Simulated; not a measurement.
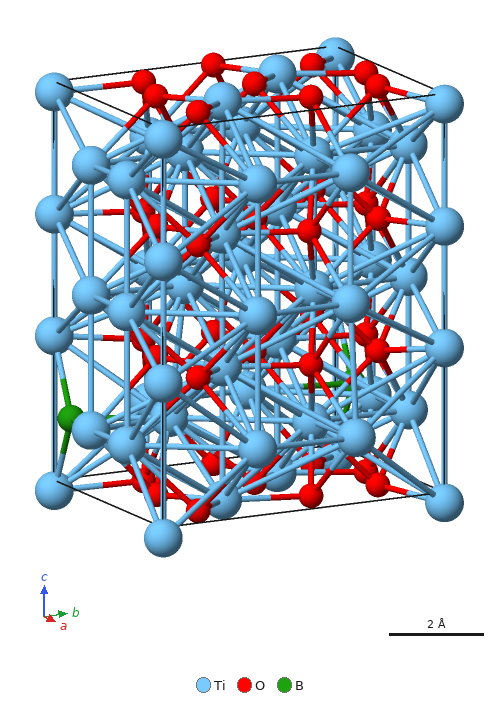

Fig. 1: The structure as given in the input (ball-and-stick view of the cell of the calculation, seen slightly off an axis). An atom can appear more than once, as a periodic image.

Single-point calculation of Ti27BO27 (part 1 of 2)

- system: Ti27BO27 (defect cell, 55 atoms in the cell)
- method: DFT PBE, scalar-relativistic, plane waves, PAW, spin-polarised

The structure derives from a Materials Project entry.

## The program's output
```
Warning: checkpoint.read: spin seed differs: saved 00c22cf19ec0…, current 3837859d049a…; the loaded state replaces the seed-built initial guess (but the starting_ns of a DFT+U solve that opens without the state's occupation matrices), so the run may converge into the producing seed's basin, or, where the symmetry group that follows from this deck's starting moments and starting_ns does not hold the saved magnetisation, lose that magnetisation at its first build. Where atoms have moved since the state was saved, this difference can also decide whether moments are moved with them. A self-consistent run of this deck without the state starts from its starting moments and, under a DFT+U term, its starting_ns
scf.n_extra_bands = 20 over 245 filled bands (N_el = 489.0): the run solves 265 bands
Engine: dft, aarch64-unknown-linux-gnu
Pseudopotentials: kind: paw
Pseudopotential: Ti, paw, valence charge 12, recommended cutoff 420 eV (normal), Ti.paw
Pseudopotential: O, paw, valence charge 6, recommended cutoff 420 eV (normal), O.paw
Pseudopotential: B, paw, valence charge 3, recommended cutoff 420 eV (normal), B.paw
Functional definition: PBE
  parameter kappa = 0.804
  parameter beta = 0.06672455060314922
  exchange = pbe_x(kappa = kappa, mu = beta*pi^2/3)
  correlation = pbe_c(beta = beta)
Crystal: 55 atoms, lattice volume = 557.440 Å³
Basis set: ecut = 420 eV, 10907 PW (Γ), exchange–correlation on 120×120×120 points (8 copies of the dense FFT grid, shifted against one another)
Bands: 265, of which v1, the nominal top of the filled ones, is band 245 counted from 1 (244 counted from 0)
Symmetry: 1 space group operations
Space group: P1 (ITA 1), of the structure as read, at distance tolerance 8.2e-5 Å
k-points: 10 of 18 (time reversal used)
Non-local potential: Ti, projectors of the file, l = 0: 3, l = 1: 2, l = 2: 3, l = 3: 1
Non-local potential: O, projectors of the file, l = 0: 2, l = 1: 2, l = 2: 1
Non-local potential: B, projectors of the file, l = 0: 2, l = 1: 2, l = 2: 1
PAW form: soft (Blöchl's): semilocal exchange-correlation on the pseudo side does not see the compensation charge
PAW one-centre angular grid: Ti, 590 points (default); XC on 64 Gauss nodes
PAW one-centre angular grid: O, 110 points (default); XC on 64 Gauss nodes
PAW one-centre angular grid: B, 110 points (default); XC on 64 Gauss nodes
Initial density: read from a saved state, or passed on in memory by an earlier SCF of this step, an earlier step, the calling program or the single point that the run made first
Stability of the state it starts from, as read at its close in the collinear treatment: not read negative (Ritz values of 1 − χ₀K, real part plus size of imaginary part, from 1.3 to 1.3, by its mixing steps under no symmetry); its run was given moments
Initial wavefunctions: pseudopotential atomic-orbital guess
Functional: x = pbe(κ = 0.804, μ = 0.2195149727645171), c = pbe(β = 0.06672455060314922)
iter 1 solved again at ethr=1.74e-7 eV; its pass at ethr=3.10e-3 eV (dr2=8.49e-4 eV) is discarded
SCF iter   1: F=—  HF=-83033.817887 eV  |F-HF|=—  |Δ(HF+E_count)|=         —  Δρ=1.28e-6 (↑1.28e-6 ↓1.27e-6)  dr2=8.11e-8  dr2_m=1.28e-12  M=-0.000 μB ∫|m|=0.000 μB  β_m=0.30  ethr=1.74e-7  ⟨swp⟩=4.9  Hψ=36056  notcnv=0
eigensolver tolerance schedule: the retry pair's looser diagonalisation over-reported the residual by 10461.78 of it (diagonalisation noise at 1.41 of the residual, at the tolerance the schedule requests for it); recorded, not acted on — ethr = c·dr2/N_el stays at c = 1.0e-1
preconditioner: auto → Kerker (q_TF=auto, 2.669 Å⁻¹)  [metal: Δε(μ)=0.027 eV  Ē_g=9.303 eV  σ=0.050 eV  W_gap=0.28  n_scr=198 (ndim 8)  ℏωp=26.0 eV  f_vac=0.000  D(μ)=7.81/eV (n_scr^D=28)]
spin=Collinear: Kerker preconditioning applied to the charge; magnetization (m = ρ↑ − ρ↓) channel mixes plain (no charge-response kernel on spin).
SCF iter   2: F=—  HF=-83033.818252 eV  |F-HF|=—  |Δ(HF+E_count)|=   3.65e-4  Δρ=5.66e-7 (↑5.64e-7 ↓5.66e-7)  dr2=1.22e-8  dr2_m=8.81e-13  M=0.000 μB ∫|m|=0.000 μB  β_m=0.29  ethr=1.66e-11  ⟨swp⟩=10.9  Hψ=19470  notcnv=0
SCF iter   3: F=-83033.818252 eV  HF=-83033.818252 eV  |F-HF|=2.65e-9  |Δ(HF+E_count)|=  7.86e-10  Δρ=3.60e-7 (↑3.60e-7 ↓3.60e-7)  dr2=5.33e-9  dr2_m=6.78e-13  M=0.000 μB ∫|m|=0.000 μB  ethr=2.49e-12  ⟨swp⟩=1.0  Hψ=11212  notcnv=0
SCF 1 converged in 3 iterations: F = -83033.818252 eV  dr2 = 5.33e-9
  greatest PAW one-centre occupation: 0.999 electrons in one spin orbital (limit 2), on the Ti atom at site 5 (counted from 0), in its partial waves of l = 0
NSCF: frozen V_eff on 10 k-points
SCF converged after 3 iterations
Magnetization: 0.0000 μB (244.5000 up, 244.5000 down)
Absolute magnetization: 0.0000 μB (∫|ρ↑−ρ↓|, with the PAW one-centre terms)
Spin contamination: 0.0000 ħ² per cell (⟨S²⟩ above its minimum at these occupations)
Per-site moments (μB) at R_I (Å): [(7.999664340475757e-7, 0.8615135496376582), (-9.857142433636826e-8, 0.8344132910742534), (-9.39705599771559e-8, 0.8343983860896687), (1.7395994209507607e-7, 0.8414691342795448), (-3.521697371351024e-8, 0.8289271340209494), (-2.269105502228015e-8, 0.8289241158455006), (1.291143430105338e-7, 0.845524581591222), (-8.05252139072622e-8, 0.8592909765708037), (-7.084329050562279e-8, 0.8592894236656794), (-1.5970139312353566e-7, 0.8680878361735952), (5.9296780966020925e-9, 0.8217234140050603), (-1.8274679447396699e-9, 0.8216921876150955), (-3.206161028929212e-7, 0.8612305696199901), (4.340193346050211e-8, 0.8562397699893786), (2.6366015721407348e-8, 0.8562556867770901), (-3.8436202100188074e-7, 0.866329567256612), (1.3716975423573526e-8, 0.8498746642496484), (7.258852934691736e-9, 0.8498730221428007), (9.691102523393638e-8, 0.8069330896947827), (8.98643430740017e-8, 0.8068563806494351), (2.2958540583208286e-8, 0.8113494941131053), (-1.7733052879138772e-8, 0.8103024927703814), (-2.2135865370968284e-8, 0.8103435200078095), (-3.0490221748692685e-8, 0.8104677975498397), (1.2762769140274576e-8, 0.8006501058701048), (1.4521798855741604e-9, 0.8005958848868063), (-5.146083454852014e-8, 0.8072500461046227), (-1.7125940346347403e-8, 0.8111778503060039), (-1.703740669319391e-8, 0.8111700804693299), (4.222487024468067e-9, 0.8130912414643336), (-7.691539571896697e-9, 0.8006501058701048), (-6.281348370957627e-9, 0.8005958848868063), (2.581106453611029e-9, 0.809131651255297), (-3.6660636614444396e-9, 0.8089257653831936), (-3.014496647184555e-9, 0.8089268634658152), (-4.9771131314919274e-9, 0.8113494941131053), (-3.282209635716736e-8, 0.8216921876150955), (-3.40377284446666e-8, 0.8217234140050603), (-6.356472720899304e-9, 0.8188444226045241), (-1.6390285427129167e-10, 0.8103024927703814), (-5.57846091319412e-10, 0.8103435200078095), (2.125987490719347e-9, 0.8104677975498397), (-9.044496494741703e-9, 0.8110588909181538), (-7.488074203381003e-9, 0.8110698325896919), (9.711656637955772e-9, 0.8087999701936152), (-1.9001859657546388e-8, 0.8240146081982684), (-1.694259729796217e-8, 0.8240009683830545), (-6.316336912624768e-9, 0.8157696156401674), (-9.552973327712113e-9, 0.813474860576804), (-8.119888426285954e-9, 0.8134548087522491), (-4.3509574625908206e-10, 0.8130009629511664), (-6.27497445606076e-9, 0.8150744691132881), (-4.8657856298862504e-9, 0.815083297449816), (5.46471877869838e-9, 0.8072500461046227), (7.072855793050342e-8, 0.8068563806494351)]
Free energy (F): -83033.818252 eV
Harris-Foulkes:  -83033.818252 eV  (|F-HF|=2.65e-9)
Internal energy: -83033.808488 eV  (E = F + TS)
E sigma→0 (E₀):  -83033.813370 eV
Entropy (-TS):   -0.009765 eV (-0.178 meV/atom)
Fermi energy:    15.908243 eV
--- Per-component energies (eV) ---
  E_band       = -3177.287899
  E_kinetic    = 12251.702436
  E_local      = -26945.712940  (includes V_loc(G=0)·N_el)
  E_nonlocal   = 1511.140005
  E_hartree    = 10761.288707
  E_xc         = -4700.429477
  E_vxc        = -5936.153527  (∫ρ·V_xc dr)
  E_paw        = -32635.928318  (= ΣΔE_a)
  E_vpaw       = -5580.911809  (= ΣTr[D̂ρ^β])
  E_aug_tail   = 0.069532  (compensation charges beyond the density's cutoff)
  E_ewald      = -43275.938432
  E_smearing   = -0.009765  (= −TS)
  E_closure    = 0.000000  (closes the sum)
  Σ components = -83033.818252   (vs F -83033.818252, Δ=0.00e0)
--- Forces (eV/Å), atoms counted from 1 ---
  atom   1  Ti     0.00289667    -0.00200569     0.00005748
  atom   2  Ti     0.00205058     0.00031018    -0.00510260
  atom   3  Ti     0.00130007     0.00044301     0.00359118
  atom   4  Ti     0.00723245    -0.01143076     0.00071774
  atom   5  Ti     0.00402625     0.00381097    -0.00188379
  atom   6  Ti     0.00415730     0.00335323     0.00157363
  atom   7  Ti     0.00296242    -0.01383577     0.00037218
  atom   8  Ti    -0.00101124    -0.00113587    -0.00521548
  atom   9  Ti    -0.00077940    -0.00105065     0.00471569
  atom  10  Ti    -0.00584950     0.01696264     0.00066060
  atom  11  Ti     0.00398391    -0.00570129     0.00163455
  atom  12  Ti     0.00357869    -0.00488493    -0.00109351
  atom  13  Ti    -0.00896298     0.00409785     0.00027673
  atom  14  Ti    -0.00353029    -0.00494777    -0.00676170
  atom  15  Ti    -0.00302805    -0.00488740     0.00633992
  atom  16  Ti     0.00161629     0.00242360     0.00001606
  atom  17  Ti    -0.00282873    -0.00137653     0.00062589
  atom  18  Ti    -0.00306457    -0.00170420    -0.00075055
  atom  19  Ti    -0.01354939     0.01005741    -0.03837639
  atom  20  Ti    -0.01446492     0.00920957     0.03887553
  atom  21  Ti     0.00723187    -0.00735538     0.00005840
  atom  22  Ti     0.00420277     0.00616591    -0.00853712
  atom  23  Ti     0.00580434     0.00593410     0.00884222
  atom  24  Ti    -0.00330882     0.00441752    -0.00017526
  atom  25  Ti     0.00120542     0.01553967    -0.00041033
  atom  26  Ti     0.00223204     0.01665619     0.00011549
  atom  27  Ti    -0.00100304     0.00322766     0.00043448
  atom  28  O      0.00266455    -0.00170746     0.00196778
  atom  29  O      0.00287942    -0.00187801    -0.00180064
  atom  30  O      0.00173398    -0.00078047     0.00031537
  atom  31  O     -0.00132683    -0.00821774     0.00342282
  atom  32  O     -0.00190382    -0.00943830    -0.00319692
  atom  33  O     -0.00565788    -0.00643238     0.00029101
  atom  34  O     -0.00606940    -0.00654516     0.00084344
  atom  35  O     -0.00610848    -0.00672561    -0.00072438
  atom  36  O      0.00204923     0.00695570    -0.00005810
  atom  37  O      0.00443158    -0.00503901    -0.01684503
  atom  38  O      0.00412779    -0.00559601     0.01716090
  atom  39  O     -0.00634161     0.00068548    -0.00014312
  atom  40  O     -0.00288497     0.00477790     0.00182347
  atom  41  O     -0.00408097     0.00479237    -0.00160336
  atom  42  O     -0.00203045     0.00183797    -0.00007220
  atom  43  O     -0.00171771     0.00323919     0.00352260
  atom  44  O     -0.00176332     0.00368890    -0.00337729
  atom  45  O     -0.00082685     0.00285294     0.00012460
  atom  46  O      0.00751270    -0.00805257     0.00264062
  atom  47  O      0.00630217    -0.00801832    -0.00236392
  atom  48  O     -0.00046050    -0.00045821    -0.00032494
  atom  49  O     -0.00194404    -0.00354627     0.00835229
  atom  50  O     -0.00274782    -0.00352073    -0.00841954
  atom  51  O      0.00110500     0.00111296     0.00038664
  atom  52  O      0.00043212    -0.00146708     0.00052535
  atom  53  O      0.00052000    -0.00154034    -0.00086506
  atom  54  O      0.00339700    -0.00280599     0.00012654
  atom  55  B      0.01560770     0.00953784    -0.00230992
  max |Σ_I F_I| component: 4.85e-6 eV/Å
--- Band table (eV; the first three rows and the last of 20) ---
  k-point 0 ↑: bands = ["-42.2546", "-42.2256", "-42.1169", "-42.0902", "-42.0824", "-42.0749", "-42.0567", "-42.0517", "-42.0409", "-42.0386", ... 55 levels left out ..., "-18.2628", "-18.2379", "-18.2316", "-18.2278", "-18.2277", "-18.2101", "-18.1978", "-18.1849", "-18.1816", "-18.1612", "-18.1453", "-18.1352", "-18.1268", "-18.1118", "-18.0661", "-18.0362", "-18.0303", "-18.0226", "-18.0187", "-18.0090", "-18.0085", "-18.0043", "-18.0033", "-17.9946", "-17.9517", "-17.9441", "-17.9338", "-17.8741", "-17.8598",
      "-17.8475", "-17.7422", "-17.7221", "-17.7120", "-17.7118", "-17.6879", "-17.6782", "-17.6365", "-17.5937", "-17.5924", "-17.4278", "-17.4045", "-17.3554", "-17.0931", "-5.9183", "-5.1018", "-5.0973", "-5.0916", "-5.0526", "-5.0395", "-4.9974", "-4.7952", "-4.7629", "-4.7499", "-4.7299", "-4.7088", "-4.7067", "-4.6962", "-4.6879", "-4.6652", "-4.6561", "-4.6167", "-4.5862", "-4.5775", "-4.5503", "-4.5424", "-4.5091", "-4.5021", "-4.3856", "-4.3572",
      "-4.3349", "6.8741", "6.9381", "7.4879", "7.5183", "7.5467", "7.5884", "7.7496", "7.7500", "7.7596", "7.7648", "7.7742", "7.7975", "7.8121", "7.8382", "7.8483", "7.8717", "7.9258", "7.9615", "7.9747", "7.9863", "8.0254", "8.0904", "8.1000", "8.1386", "8.1448", "8.2768", "8.3049", "8.3916", "8.3921", "8.4458", "8.4794", "8.5065", "8.5243", "8.5327", "8.5375", "8.5698", "8.6486", "8.6585", "8.6822",
      "8.7542", "8.8096", "9.0061", "9.0083", "9.0406", "9.1240", "9.3967", "9.4521", "9.4657", "9.4966", "9.4966", "9.5396", "9.5843", "9.6442", "9.7502", "9.8412", "9.9067", "9.9327", "10.0201", "10.0854", "10.1169", "10.1319", "10.1741", "10.1751", "10.2112", "10.2383", "10.2471", "10.2618", "10.3066", "10.3174", "10.3263", "10.3381", "10.3831", "10.4180", "10.4392", "10.4576", "10.4810", "10.4944", "10.5768", "10.5883",
      "10.5905", "10.6619", "11.1954", "12.9324", "13.1463", "13.7168", "14.0033", "14.2111", "14.2657", "14.3388", "14.3473", "14.4389", "14.4499", "14.5146", "14.5980", "14.6402", "14.6641", "14.7370", "14.7810", "14.8374", "14.8537", "14.9332", "14.9372", "14.9858", "15.0621", "15.1586", "15.2655", "15.3302", "15.4002", "15.5973", "15.9054", "16.0112", "16.3605", "16.4999", "16.5856", "16.6322", "16.6511", "16.7735", "16.8349", "16.8736",
      "16.9171", "16.9433", "16.9812", "16.9967", "17.0029", "17.0254", "17.0255", "17.0834", "17.0944", "17.1059", "17.1388"]
```

Timing: a run of the calculation behind this (55 atoms in its input, 3 SCF iterations) took 18 min of wall time on 8 threads of Arm Neoverse V1, with a peak memory of 8.6 GiB. Command: `dft run input.yaml --threads 8 --pin off --max-ram 16384MiB --backend cpu --events-out ev --progress --plain --runs-dir out`. The host was shared, so the time is rough. The program was a development build.
